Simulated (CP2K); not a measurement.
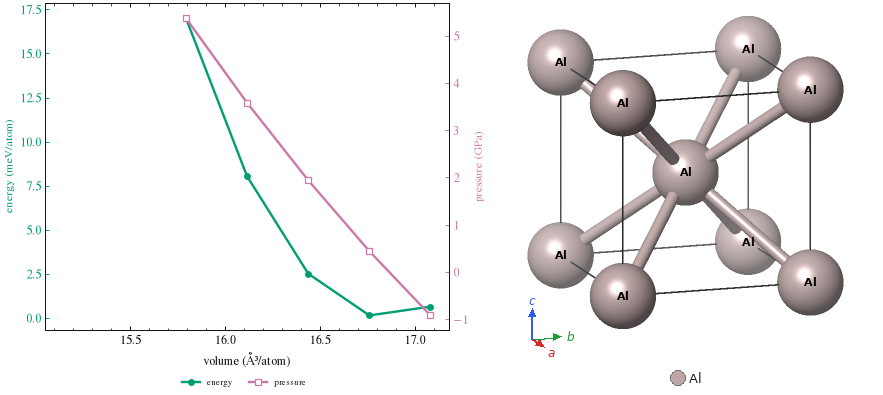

Plotted: energy and pressure against volume for Al, space group Im-3m (No. 229). The conventional cell is drawn beside the plot.

Structure:
```cif
data_structure
_symmetry_space_group_name_H-M 'P 1'
_symmetry_Int_Tables_number 1
_cell_length_a 2.7561
_cell_length_b 2.7561
_cell_length_c 2.7561
_cell_angle_alpha 109.471
_cell_angle_beta 109.471
_cell_angle_gamma 109.471
_cell_volume 16.12
loop_
_atom_site_label
_atom_site_type_symbol
_atom_site_fract_x
_atom_site_fract_y
_atom_site_fract_z
_atom_site_occupancy
Al1 Al 0.00000 0.00000 0.00000 1
```

Computed with CP2K 2026.2: DFT in Gaussian orbitals with a plane-wave density, no spin polarisation; energies at scaled volumes of the given cell, shape and fractions fixed, counted from the fit's minimum, third-order Birch-Murnaghan fit. Level: PBEsol.

```csv
setting,value
k mesh,12×12×12
occupations,Fermi–Dirac
smearing width,0.05 eV
potentials,GTH PBE with UZH TZVP basis
density cutoff,6123 eV
program settings,"ngrids 5, basis sets Al TZVP-MOLOPT-PBE-GTH-q3, cutoff ry 450 Ry, rel cutoff ry 60 Ry"
```

The points at volume 15.15 Å³/atom and 15.47 Å³/atom are left out of the plot. What values does the calculation give there?

```csv
volume (Å³/atom),energy (meV/atom),pressure (GPa)
15.15,46.71,9.54
15.47,29.76,7.35
```

Cost: the PBEsol equation of state behind this needed 3.4 min (wall time) on one thread of Arm Neoverse V2. The host was shared, so the time is rough.
